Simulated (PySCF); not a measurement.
# CS: a composite coupled-cluster curve

Aim: bond length, wavenumber and bond energy of CS near the limit of CCSD(T), built from two basis sets and any small corrections listed.

The runs use PySCF 2.14.0; CCSD(T) on RHF, no relativity in the base curves; scalar relativity is added as a correction.

## Step 1: Set-up

```yaml
molecule: CS
state: singlet, unpaired electrons none
smaller_basis: C cc-pVTZ, S cc-pV(T+d)Z
larger_basis: C cc-pVQZ, S cc-pV(Q+d)Z
frozen_core_orbitals: 6
extrapolation: correlation as n⁻³ (n = 3, 4), Hartree–Fock as (n+1)·exp(−9√n)
corrections: core–valence correlation, scalar relativity
distances_Å: 1.3525, 1.4140, 1.4755, 1.5370, 1.5985, 1.6753, 1.7522
masses_u: 12.0000, 31.9721
dissociation_limit: C + S
```

## Step 2: The runs

Before running it: what results should come out? Wanted: for each run, Re; ωe; ωexe; αe; De.

As calculated:

| level | Re (Å) | ωe (cm⁻¹) | ωexe (cm⁻¹) | αe (cm⁻¹) | De (eV) |
| --- | --- | --- | --- | --- | --- |
| CCSD(T)/cc-pVTZ(-PP) | 1.5466 | 1272.4 | 6.36 | 0.00578 | 7.089 |
| CCSD(T)/cc-pVQZ(-PP) | 1.5415 | 1281.2 | 6.34 | 0.00579 | 7.271 |
| HF/CBS | 1.5097 | 1424.7 | 5.43 | 0.00501 | 4.238 |
| MP2/CBS | 1.5340 | 1310.1 | 5.48 | 0.00550 | 7.758 |
| CCSD/CBS | 1.5275 | 1341.8 | 5.70 | 0.00536 | 6.974 |
| CCSD(T)/CBS | 1.5391 | 1287.0 | 6.31 | 0.00578 | 7.393 |
| CCSD(T)/CBS+CV | 1.5356 | 1293.1 | 6.34 | 0.00581 | 7.431 |
| CCSD(T)/CBS+CV+SR | 1.5351 | 1291.9 | 6.34 | 0.00582 | 7.424 |

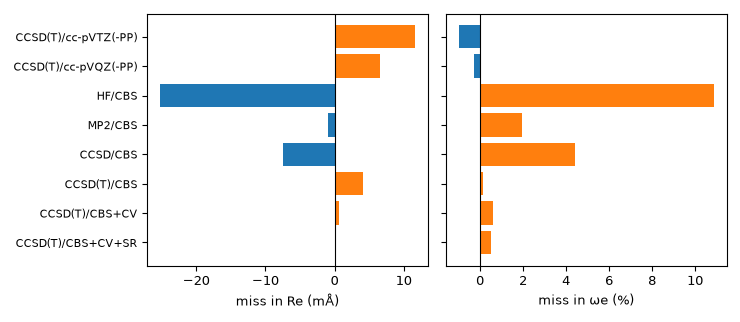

Differences in bond length and wavenumber from the measured constants.

The last step gives Re = 1.5351 Å, ωe = 1291.9 cm⁻¹ and De = 7.424 eV; the smaller basis alone is off from it by +11.5 mÅ and -0.34 eV. Near the minimum the mean field binds by 4.21 eV and correlation adds 3.18 eV of binding. Measured (Huber and Herzberg, Constants of Diatomic Molecules, 1979): Re = 1.534941 Å, ωe = 1285.08 cm⁻¹, so the last step misses by +0.1 mÅ and +6.8 cm⁻¹. T1 is 0.025, large enough to doubt a single reference. Spin–orbit coupling and excitations beyond (T) are left out.

**Sources of the measured values.**

From Huber and Herzberg, Constants of Diatomic Molecules, 1979, for the gas: bond length Re 1.53494 Å; harmonic wavenumber ωe 1285.08 cm⁻¹.
